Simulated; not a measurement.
# Infrared lines of SiO₂

Quartz (SiO₂, space group P3₁21, No. 152), with a = 5.022 Å and c = 5.510 Å. Zone-centre modes computed with PBE by linear response (a plane-wave cutoff of 420 eV and 6 × 6 × 4 k-points), at the computed lattice constants. Each line is drawn with a width of 12 cm⁻¹, chosen for the plot; the lines are those of transverse modes, and the longitudinal ones of polar modes lie higher.

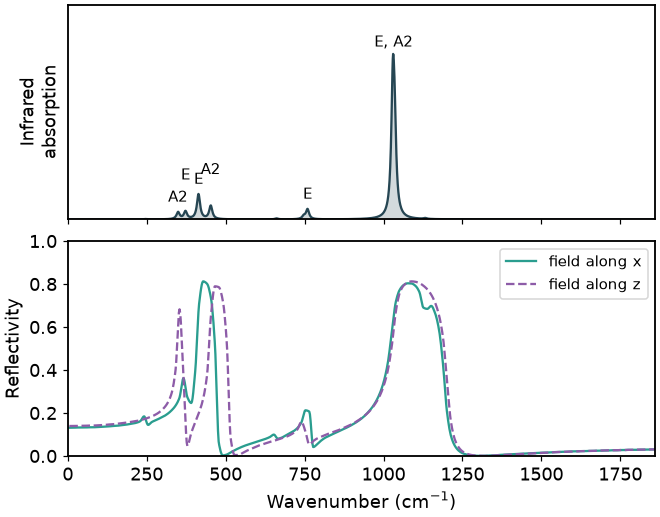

The primitive cell has nine atoms, so there are 24 optical modes at the zone centre; they fall on 16 frequencies. The strongest infrared line is the E one at 1029.7 cm⁻¹. With the field along x more than 80 % of the light is reflected from about 425 to 440 cm⁻¹ and from about 1070 to 1090 cm⁻¹: reststrahlen bands. The reflectivity treats each mode as an oscillator whose damping is assumed to be 2 % of its frequency.

Run time: 2.9 min on 4 threads of Intel Xeon at 2.50GHz (Skylake/Cascade Lake), shared host (DFPT phonons, PBE, SiO2, 9 atoms, k-mesh 6×6×4, cutoff 420 eV).
